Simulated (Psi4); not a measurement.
# OCS (carbonyl sulfide) at BHLYP/def2-TZVP

What is the vertical singlet–triplet gap of OCS (carbonyl sulfide) at BHLYP/def2-TZVP? 

Program for the calculation: Psi4 1.11.

4 further runs of the same task are left out: 1 that didn't finish, 3 set aside as unsound or not needed.

**The experiment to reproduce.**

NIST CCCBDB quotes, for the gas: dipole moment 0.71 D.

The results are compared with them further down.

## 1. Starting point

OCS has 3 atoms, charge 0, and is taken as a singlet. As SMILES, `O=C=S`. Geometry: relaxed at PBE0-D4/def2-TZVP.

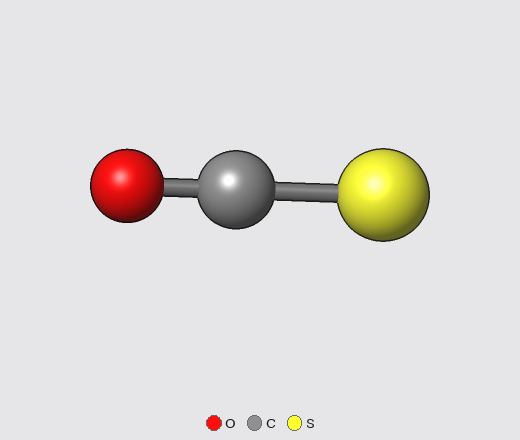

The structure, seen from a chosen angle (oxygen red, carbon grey, sulfur yellow).

## 2. Energy and forces at BHLYP/def2-TZVP

Input file cos.json:

```json
{
  "schema_name": "qcschema_input",
  "schema_version": 1,
  "molecule": {
    "schema_name": "qcschema_molecule",
    "schema_version": 2,
    "symbols": ["O", "C", "S"],
    "geometry": [1.74230859, 1.29334746, 1.10010406, 0.18281211, 0.13568234, 0.11542447, -1.9251018, -1.42902979, -1.21552854],
    "molecular_charge": 0,
    "molecular_multiplicity": 1,
    "fix_symmetry": "c1",
    "fix_com": true,
    "fix_orientation": true
  },
  "driver": "gradient",
  "model": {
    "method": "bhhlyp",
    "basis": "def2-TZVP"
  },
  "keywords": {
    "puream": true,
    "e_convergence": 1e-09,
    "d_convergence": 1e-08,
    "scf_type": "pk",
    "dft_radial_points": 99,
    "dft_spherical_points": 590
  }
}
```

The run is started by

```console
psi4 --qcschema cos.json -n 1 --memory 2200MB
```

stdout, shortened:

```text
[...]
  Running in c1 symmetry.
[...]
  Nuclear repulsion =   79.654995880865272
[...]
  Multiplicity = 1
[...]
  Nalpha       = 15
  Nbeta        = 15
[...]
    Number of basis functions: 99
[...]
   @RKS iter   1:  -511.44196597473353   -3.57298e-01   5.33024e-03 ADIIS/DIIS
[...]
   @RKS iter  11:  -511.53498149808729   -6.76437e-12   2.34286e-09 DIIS
[...]
    Orbital Energies [Eh]
    ---------------------
    Doubly Occupied:
       1A    -90.081985     2A    -19.772267     3A    -10.762256
       4A     -8.365200     5A     -6.222685     6A     -6.217836
       7A     -6.217836     8A     -1.293145     9A     -0.935871
      10A     -0.648038    11A     -0.560072    12A     -0.560072
      13A     -0.546193    14A     -0.357851    15A     -0.357851
[...]
  @RKS Final Energy:  -511.53498149808729
   => Energetics <=
    Nuclear Repulsion Energy =             79.6549958808652718
    One-Electron Energy =                -861.9561211343813056
    Two-Electron Energy =                 291.1739699573012672
    DFT Exchange-Correlation Energy =     -20.4078262018725063
    Empirical Dispersion Energy =           0.0000000000000000
    VV10 Nonlocal Energy =                  0.0000000000000000
    Total Energy =                       -511.5349814980872907
[...]
 Multipole Moments:
 ------------------------------------------------------------------------------------
     Multipole            Electronic (a.u.)      Nuclear  (a.u.)        Total (a.u.)
 ------------------------------------------------------------------------------------
 L = 1.  Multiply by 2.5417464519 to convert [e a0] to [Debye]
 Dipole X            :         15.5461730          -15.7662874           -0.2201145
 Dipole Y            :         11.5402032          -11.7036029           -0.1633997
 Dipole Z            :          9.8160951           -9.9550773           -0.1389822
 Magnitude           :                                                    0.3073531
[...]
  -Total Gradient:
     Atom            X                  Y                   Z
    ------   -----------------  -----------------  -----------------
       1        0.020789509258     0.015434309758     0.013126730430
       2       -0.016998925283    -0.012621713567    -0.010733366698
       3       -0.003790690612    -0.002812675243    -0.002393431054
[...]
```

The result, in JSON:

```text
{
 "driver": "gradient",
 "model": {
  "method": "bhhlyp",
  "basis": "def2-TZVP"
 },
 "success": true,
 "return_result": [0.02078950925820139, 0.015434309758139558, 0.013126730429940725, -0.01699892528283241, -0.01262171356703462, -0.010733366697500552, -0.0037906906124531015, -0.0028126752427390933, -0.002393431054011602],
 "properties": {
  "calcinfo_nbasis": 99,
  "calcinfo_nmo": 99,
  "calcinfo_nalpha": 15,
  "calcinfo_nbeta": 15,
  "calcinfo_natom": 3,
  "nuclear_repulsion_energy": 79.65499588086527,
  "return_energy": -511.5349814980873,
  "return_gradient": [0.02078950925820139, 0.015434309758139558, 0.013126730429940725, -0.01699892528283241, -0.01262171356703462, -0.010733366697500552, -0.0037906906124531015, -0.0028126752427390933, -0.002393431054011602],
  "scf_one_electron_energy": -861.9561211343813,
  "scf_two_electron_energy": 291.17396995730127,
  "scf_xc_energy": -20.407826201872506,
  "scf_dipole_moment": [-0.22011446199822515, -0.1633997269250873, -0.13898223271623245],
  "scf_total_energy": -511.5349814980873,
  "scf_total_gradient": [0.02078950925820139, 0.015434309758139558, 0.013126730429940725, -0.01699892528283241, -0.01262171356703462, -0.010733366697500552, -0.0037906906124531015, -0.0028126752427390933, -0.002393431054011602],
  "scf_iterations": 11
 }
}
```

It took 14 s on 1 thread of AMD EPYC 7B13 (Zen 3), shared host; peak memory 0.8 GiB.

## 3. The triplet: the energy at UBHLYP/def2-TZVP

Input file calc.in:

```
memory 2200 MB

molecule mol {
  0 3
  O      0.921990     0.684410     0.582150
  C      0.096740     0.071800     0.061080
  S     -1.018720    -0.756210    -0.643230
  symmetry c1
}

set basis def2-TZVP
set reference uks
set puream true
set e_convergence 1e-09
set d_convergence 1e-08
set scf_type pk
set dft_radial_points 99
set dft_spherical_points 590
set maxiter 100

E, wfn = energy('bhhlyp', return_wfn=True)
oeprop(wfn, 'MULLIKEN_CHARGES', 'QUADRUPOLE', 'DIPOLE')
```

The run is started by

```console
psi4 calc.in calc.out -n 1
```

calc.out, shortened:

```text
[...]
  Running in c1 symmetry.
[...]
  Nuclear repulsion =   79.654995893813847
[...]
  Multiplicity = 3
[...]
  Nalpha       = 16
  Nbeta        = 14
[...]
    Number of basis functions: 99
[...]
   @UKS iter   1:  -511.22113590993752   -1.36468e-01   5.66446e-03 ADIIS/DIIS
[...]
   @UKS iter  19:  -511.35777424968904   -1.19371e-12   4.17266e-09 DIIS
[...]
   @S^2 Observed:                2.013167154E+00
[...]
  @UKS Final Energy:  -511.35777424968904
   => Energetics <=
    Nuclear Repulsion Energy =             79.6549958938138474
    One-Electron Energy =                -861.7151875851157001
    Two-Electron Energy =                 291.1337336322770852
    DFT Exchange-Correlation Energy =     -20.4313161906642868
    Empirical Dispersion Energy =           0.0000000000000000
    VV10 Nonlocal Energy =                  0.0000000000000000
    Total Energy =                       -511.3577742496890437
[...]
 Multipole Moments:
 ------------------------------------------------------------------------------------
     Multipole            Electronic (a.u.)      Nuclear  (a.u.)        Total (a.u.)
 ------------------------------------------------------------------------------------
 L = 1.  Multiply by 2.5417464519 to convert [e a0] to [Debye]
 Dipole X            :          0.0000123            0.0000003            0.0000126
 Dipole Y            :          0.0000005           -0.0000001            0.0000004
 Dipole Z            :         -0.7138737           -0.0192484           -0.7331222
 Magnitude           :                                                    0.7331222
 L = 2.  Multiply by 1.3450342976 to convert [e a0^2] to [Debye ang]
 Quadrupole XX       :        -16.8226512            0.0000000          -16.8226512
 Quadrupole XY       :          0.0834829           -0.0000000            0.0834829
[...]
  Mulliken Charges: (a.u.)
   Center  Symbol    Alpha    Beta     Spin     Total
       1     O     4.29888  3.85936  0.43952 -0.15823
       2     C     3.23181  2.68476  0.54705  0.08343
       3     S     8.46932  7.45588  1.01343  0.07480
   Total alpha = 16.00000, Total beta = 14.00000, Total charge =  0.00000
    Psi4 run time: 0:00:18.11
```

Wall time 20 s (1 thread of AMD EPYC 7B13 (Zen 3), shared host); peak memory 0.8 GiB.

## 4. Results

At BHLYP/def2-TZVP:

| quantity | value |
| --- | --- |
| singlet: total energy | -511.53498 Eh |
| singlet: dipole moment | 0.78 D |
| singlet: HOMO energy | -9.74 eV |
| singlet: LUMO energy | 0.28 eV |
| singlet: HOMO–LUMO gap | 10.02 eV |
| singlet: largest force on an atom | 1.493 eV/Å |
| triplet: total energy | -511.35777 Eh |
| triplet: dipole moment | 1.86 D |
| triplet: HOMO energy (highest over α and β) | -4.92 eV |
| triplet: LUMO energy (lowest over α and β) | -4.61 eV |
| triplet: ⟨S²⟩ | 2.013 |
| vertical energy of the triplet above the singlet | 4.822 eV |

**Reading.** At this shape the triplet lies 4.82 eV (111 kcal/mol) above the singlet. The largest force (singlet) is 1.49 eV/Å: the shape isn't a stationary point for this species at this level. At BHLYP/def2-TZVP: Experiment gives 0.71 D for the dipole moment (NIST CCCBDB), so the computed value is 0.07 D (10 %) too high. Mulliken charges (triplet) run from -0.16 on O1 to +0.08 on C2; they depend strongly on the basis.
